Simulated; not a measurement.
# H_O (+1) in a 80-atom cell of GaBO3 (R-3c), part 2 of 2

Wanted: the geometry of H_O at charge +1 in GaBO3 (R-3c), and the states that it brings. We take a cell of 80 host atoms with 1 O taken out and 1 H put in.

Plane-wave PAW DFT, PBEsol; relaxation and single points of a defect supercell at fixed charge in a uniform background.

So far: Set-up; Relaxing the atoms, PBEsol.

**3. Single point**

Level of this step: plane-wave PAW DFT, PBEsol; single point of a charged defect supercell on the structure relaxed with PBEsol.

This run also reports how far each state near the gap is spread.

Input file qp1.point/input.yaml:

```yaml
crystal:
  checkpoint: "../qp1.relax_smeared.run"
  host: checkpoint
total_charge: 1
basis:
  ecutwfc: 420
  xc_grid: 2
hamiltonian:
  xc: pbesol
kpoints:
  mp_grid: { grid: [1, 1, 1] }
scf:
  occupations: { method: fermi_dirac, width: 0.01 }
  max_iter: 60
output:
  forces: true
  eigenvalues: true
  charged_corrections:
    epsilon: [3.9, 3.9, 3.48]
    static_epsilon: [10.39, 10.39, 11.08]
    defect_position: [0.625, 0.474462, 0.275538]
  eigenstates: { localisation: true }
  populations: true
  band_densities: [{ bands: [v1, v1] }, { bands: [c1, c1] }]
  write_density: true
  write_potential: true
  volumetric_format: npy
  elf: true
checkpoint:
  read: "../qp1.relax_smeared.run"
  write: "../qp1.point.run"
  compress: false
  write_wavefunctions: false
  write_every: 100000
```

Started as:

```console
> dft run input.yaml --threads 4 --pin off --max-ram 7536MiB --backend cpu --events-out ev --progress --plain --runs-dir out
```

Numbers of over 12 decimals in the logs are rounded to 6 here.

What it wrote:

```text
[...]
crystal.checkpoint: the structure is that of <dir>, a `relax` run, at its step 7: its result, under pbesol at a charge of 1 e; 80 atoms read, 0 with a starting moment; crystal.structure_sha256 for this input is
[...]
Crystal: 80 atoms, lattice volume = 688.139 Å³
Basis set: ecut = 420 eV, 13447 PW (Γ), exchange–correlation on 150×150×150 points (8 copies of the dense FFT grid, shifted against one another)
Bands: 349, of which v1, the nominal top of the filled ones, is band 269 counted from 1 (268 counted from 0)
Symmetry: 1 space group operations
[...]
k-points: 1
[...]
Stability of the state it starts from, as read at its close in the unpolarized treatment: not read negative (Ritz values of 1 − χ₀K, real part plus size of imaginary part, from 1.1 to 1.4, by its mixing steps under no symmetry)
[...]
SCF iter   1: F=—  HF=-88769.642102 eV  |F-HF|=—  |Δ(HF+E_count)|=         —  Δρ=1.46e-6  dr2=1.22e-8  ethr=7.18e-12  ⟨swp⟩=5.0  Hψ=845  notcnv=0
[...]
SCF iter   2: F=-88769.642102 eV  HF=-88769.642102 eV  |F-HF|=4.07e-10  |Δ(HF+E_count)|=   1.72e-9  Δρ=6.17e-7  dr2=2.80e-9  ethr=2.27e-12  ⟨swp⟩=6.0  Hψ=1651  notcnv=0
SCF 1 converged in 2 iterations: F = -88769.642102 eV  dr2 = 2.80e-9
[...]
SCF converged after 2 iterations
Free energy (F): -88769.642102 eV
[...]
Internal energy: -88769.642102 eV  (E = F + TS)
E sigma→0 (E₀):  -88769.642102 eV
Fermi energy:    9.605394 eV
[...]
--- Forces (eV/Å), atoms counted from 1 ---
  atom   1  Ga    -0.00027453     0.00015962     0.00060455
  atom   2  Ga     0.00020726     0.00085137    -0.00160329
  [... 12 atoms left out ...]
  atom  15  O      0.00103339    -0.00118972     0.00029344
  [... 9 atoms left out ...]
  atom  25  O      0.00122681    -0.00091687     0.00035931
  [... 2 atoms left out ...]
  atom  28  O     -0.00010040     0.00003830     0.00117982
  [... 12 atoms left out ...]
  atom  41  Ga     0.00097371     0.00046586    -0.00136303
  [... 4 atoms left out ...]
  atom  46  H      0.00086603    -0.00100085     0.00024708
  atom  47  O      0.00012382    -0.00158840    -0.00040088
  [... 15 atoms left out ...]
  atom  63  B     -0.00221424     0.00381592     0.00022124
  [... 4 atoms left out ...]
  atom  68  O     -0.00065627     0.00119007    -0.00117686
  [... 3 atoms left out ...]
  atom  72  Ga    -0.00059035    -0.00069321     0.00189420
  [... 4 atoms left out ...]
  atom  77  O      0.00019657    -0.00164661    -0.00028524
  [... 3 atoms left out ...]
  max |Σ_I F_I| component: 3.19e-5 eV/Å
[...]
F Makov-Payne    = n/a  (the rows are of the electrons' constant alone; dft place-levels tells what screens the charge)
[...]
--- Band table (eV) ---
[...]
--- Löwdin populations: 80 sites ---
  site symbol       q [e]
     0     Ga     11.9498
     1     Ga     11.9499
  [... 12 atoms left out ...]
    14      O      6.4793
  [... 9 atoms left out ...]
    24      O      6.4550
  [... 2 atoms left out ...]
    27      O      6.4858
  [... 12 atoms left out ...]
    40     Ga     11.9557
  [... 4 atoms left out ...]
    45      H      1.0269
    46      O      6.4793
  [... 15 atoms left out ...]
    62      B      2.5684
  [... 4 atoms left out ...]
    67      O      6.4858
  [... 3 atoms left out ...]
    71     Ga     11.9557
  [... 4 atoms left out ...]
    76      O      6.4550
  [... 3 atoms left out ...]
  spilling = 0.004436 (of n_electrons = 538.000000)
--- Band densities, each state counted as filled ---
  window                                       electrons  max residual (eV)  cut levels
  bands: [v1, v1]                               2.000000             1.5e-9           0
  bands: [c1, c1]                               2.000000             1.4e-5           0
```

Elapsed: 5.8 s, on 4 threads of Arm Neoverse V2, shared host; peak memory 1.2 GiB; 20 s of CPU time.

From eigenstates.tsv, first k-point; energies on the run's zero. The participation number counts the atoms that a state is spread over, of 80; bands count from 0.

```
spin  band  energy (eV)  occupation  participation  largest share on  share
both   263        7.396        2.00           26.3               O56   0.07
both   264        7.397        2.00           18.7                O7   0.13
both   265        7.455        2.00           27.5               O76   0.08
both   266        7.459        2.00           29.5               O35   0.06
both   267        7.512        2.00           27.7               O76   0.07
both   268        7.525        2.00           32.0               O10   0.05
both   269       11.684        0.00           61.4              Ga41   0.04
both   270       12.275        0.00           15.0              Ga41   0.14
both   271       12.738        0.00           46.4              Ga41   0.06
both   272       12.818        0.00           40.1               B63   0.09
both   273       12.920        0.00           38.0               H46   0.07
```

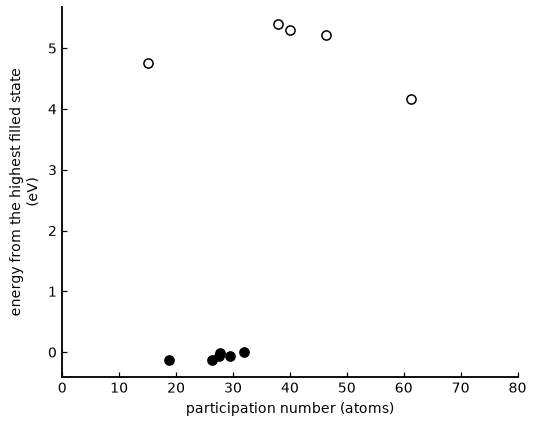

States next to the filling edge at the first k-point: energy against spread. Filled marks are occupied, open marks empty.

Under PBEsol at the zone centre alone, the highest filled state is spread over 32 of 80 atoms, and the lowest empty one, 4.16 eV above it, is spread over 61 of 80 atoms.

Valence electrons by atom (Löwdin), nearest atoms first, with the excess over far atoms of the same element, which can also hold differences between inequivalent host sites (the log counts sites from 0):

| atom | distance from the centre (Å) | electrons | excess |
| --- | --- | --- | --- |
| H46 | 0.20 | 1.027 | - |
| B63 | 1.46 | 2.568 | 0.160 |
| Ga41 | 2.19 | 11.956 | 0.006 |
| Ga72 | 2.19 | 11.956 | 0.006 |
| O77 | 2.41 | 6.455 | -0.028 |
| O25 | 2.41 | 6.455 | -0.028 |
| O28 | 2.66 | 6.486 | 0.002 |
| O68 | 2.66 | 6.486 | 0.002 |

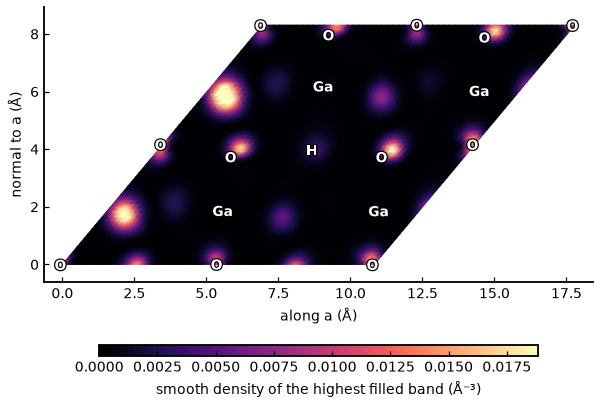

Smooth density of the highest filled band in the ac plane at fractional y = 0.474, through the centre, with atoms of O and Ga and H within 0.45 Å of it.

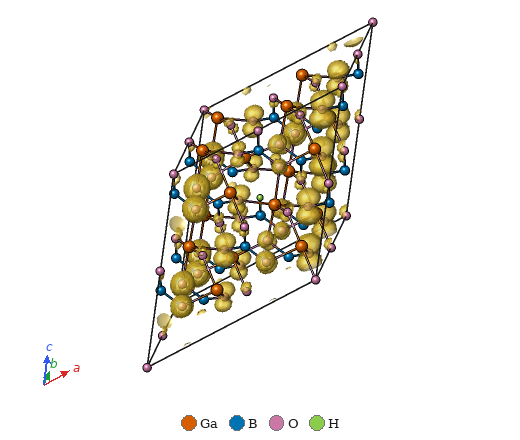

Surface of smooth density of the highest filled band = 0.01 Å⁻³, which holds about 70 % of the integral of its size. Bonds to atoms that aren't drawn are left out.

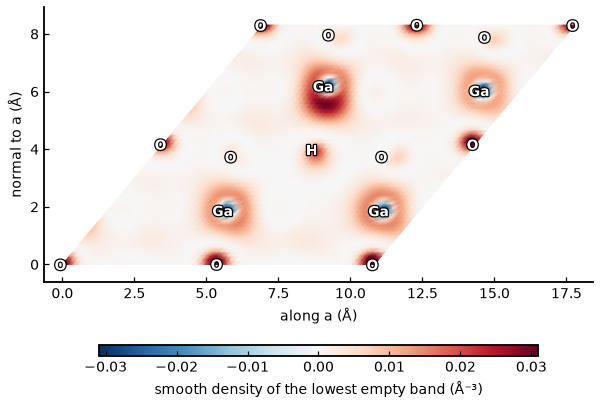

Smooth density of the lowest empty band in the ac plane at fractional y = 0.474, through the centre, with atoms of O and Ga and H within 0.45 Å of it.

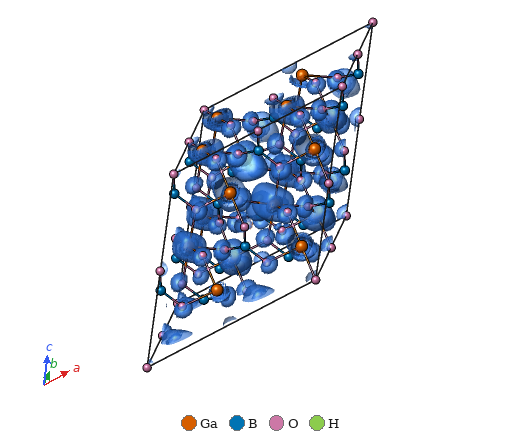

Surfaces of smooth density of the lowest empty band = ±0.0085 Å⁻³, which hold about 50 % of the integral of its size. The two colours are the two signs. Bonds to atoms that aren't drawn are left out.

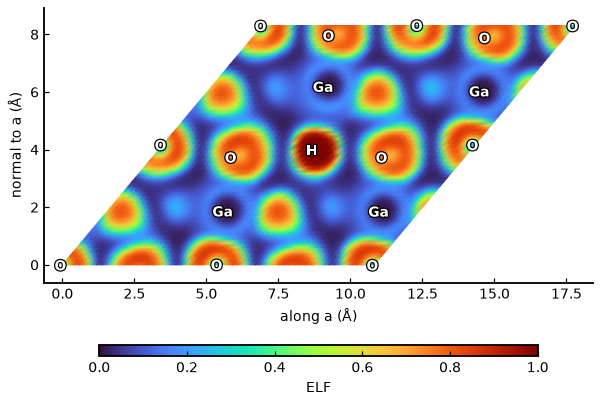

ELF in the ac plane at fractional y = 0.474, through the centre, with atoms of O and Ga and H within 0.45 Å of it. It is the smooth field of the valence electrons, not physical close to the nuclei.

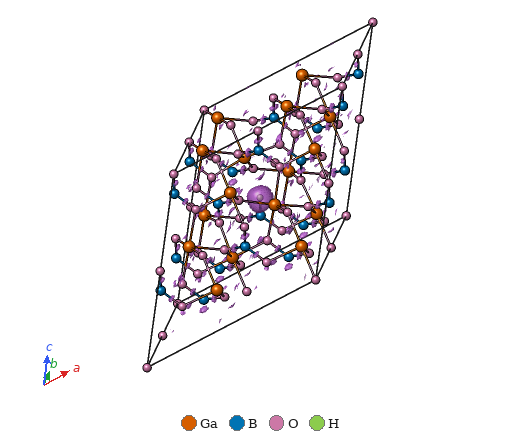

Surface of ELF = 0.85. Bonds to atoms that aren't drawn are left out.

From the caveats of place-levels on the PBEsol run of this state at the zone centre alone, each cut to its opening words:

- charge +1: it parts from the run at its places by a charge that spreads by about 2.9 Å along one vector (1.3 Å or more is wide), by its potential at epsilon [3.9, 3.9, [...]
- charge +1: its only k-point is the zone centre, where a defect's energies can be off by tenths of an eV or more
- charge +1: the far atoms show a dipole or second moment of the defect's charge, for which the correction takes or leaves out 0.081 eV: further moments aren't read, and [...]
- charge +1: its displacements don't fall off away from the defect: farther atoms stand 0.032 Å off the host's places

**4. Summary of results**

| Quantity | Value |
| --- | --- |
| charge | +1 |
| total moment | none, the run has no spin polarisation |
| energy gained in the first finished relaxation of this state as set up | 2.97 eV, from the randomly displaced start |
| largest displacement from the ideal sites | 0.20 Å |
| neighbours of H46 | B 1.27, O 2.25, O 2.25, Ga 2.29, Ga 2.29, O 2.63, O 2.63 Å |
| move of H46 off its site | 0.19 Å |
| highest filled state at the first k-point | spread over 32 of 80 atoms |
| lowest empty state at the first k-point | 4.16 eV above it, spread over 61 of 80 atoms |

**Reading.** At charge +1 the cell relaxes by 2.97 eV from its start (a figure that depends in part on that start) in its first finished relaxation; after the last one (PBEsol) atoms stand up to 0.20 Å from the ideal sites; at the first k-point the highest filled state is spread over 32 of 80 atoms and the lowest empty one lies 4.16 eV above it. place-levels (PBEsol) holds charge +1 at 0 μB, and puts (+1/−1) at 4.03 eV above the valence top, with a gap of 4.17 eV. The energy fell by 2.971 eV from the randomly displaced start; against the sites as typed, Ga41 ends farthest off, by 0.20 Å, once the mean shift is taken out. Against a neutral run at the same places, place-levels reads the difference in charge as wide (2.89 Å where it is widest against the cell, wide from 1.32 Å); the carrier so read can be that of either run. Keep in mind: sampling at the zone centre alone can move energies of charged and open-shell states by tenths of an eV or more in cells of this size; PBEsol makes the gap too small and tends to spread out bound carriers.

[Logs are printed without paths, hosts, clocks, repeated set-up lines and the standing remarks that a program may print on its own settings, such as how far it seeks lower states.]

[Hosts, paths, dates, database ids (printed as entryN), source tags and the programs' standing remarks are cut or masked in the printed files.]

[A defect's name tells the site on which it was built; relaxed atoms can leave that site.]

[For some hosts the program warned that the k-mesh of the response run may be too coarse for force constants and the static dielectric constant; such warnings are not shown here.]
